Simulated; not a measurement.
# Energies of collinear orders in Sr₂NiWO₆

Sr₂NiWO₆ in the tetragonal space group I4/m, with a = 5.557 Å and c = 7.913 Å. Several collinear patterns were run to self-consistency, and a Heisenberg model was made from the exchange couplings of one of them. Level: PBE+U, with U = 6 eV on Ni d.

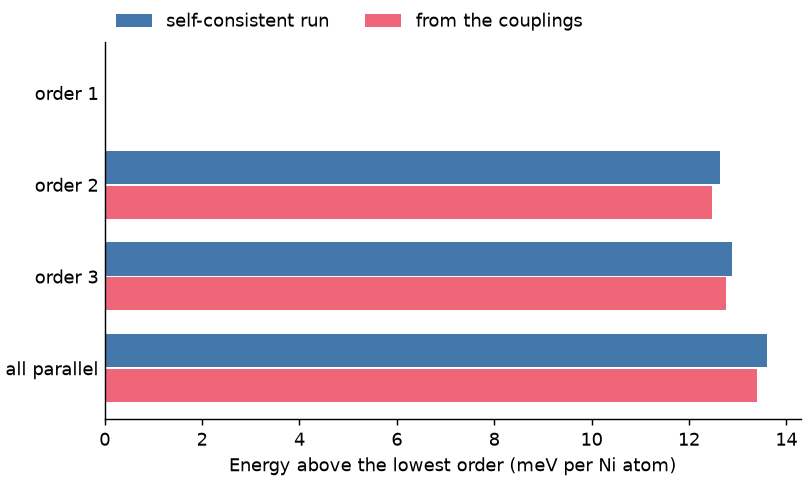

The table tells how many Ni neighbours at a given distance are antiparallel, for the strongest couplings that tell these orders apart (J in meV). Turning one neighbour from parallel to antiparallel adds 2J to the energy per atom.

| order | of 8 at 5.58 Å (J = −0.04) | of 4 at 7.86 Å (J = −1.03) | of 2 at 7.91 Å (J = −1.13) | self-consistent (meV) | from couplings (meV) |
| --- | --- | --- | --- | --- | --- |
| order 1 | 4 | 4 | 2 | 0.00 | 0.00 |
| order 2 | 4 | 0 | 0 | 12.6 | 12.5 |
| order 3 | 8 | 0 | 0 | 12.9 | 12.8 |
| all parallel | 0 | 0 | 0 | 13.6 | 13.4 |

Of the four collinear orders, order 1 is lowest, 12.6 meV under order 2. By the couplings that comes mainly from the neighbours at 7.86 Å, of which 4 point the other way in order 1 and none in order 2. The parallel order costs the most, 13.6 meV. Other patterns weren't tried. The couplings were taken from small rotations of the moments in the lowest state alone, yet they place the other orders to within 0.23 meV. The measured Néel temperature is about 56 K (arXiv:2303.14370), though the pattern of that order isn't compared here.

Unless a measurement is named, the values are calculated.

Run times and hardware (PBE+U, spin-polarised, Sr2NiWO6, cutoff 420 eV), all on 4 threads of Arm Neoverse V2, shared host:

| run | atoms | k-mesh | wall time |
| --- | --- | --- | --- |
| SCF | 10 | 6×6×6 | 27 s |
| SCF | 20 | 6×6×3 | 43 s |
| SCF | 20 | 6×3×6 | 68 s |
| SCF | 20 | 3×6×6 | 38 s |
| SCF, exchange couplings and bands, from a saved state | 20 | 6×3×6 | 23 min |

Each time is that of one step. Some steps read the files of earlier runs, which need not all be listed here.
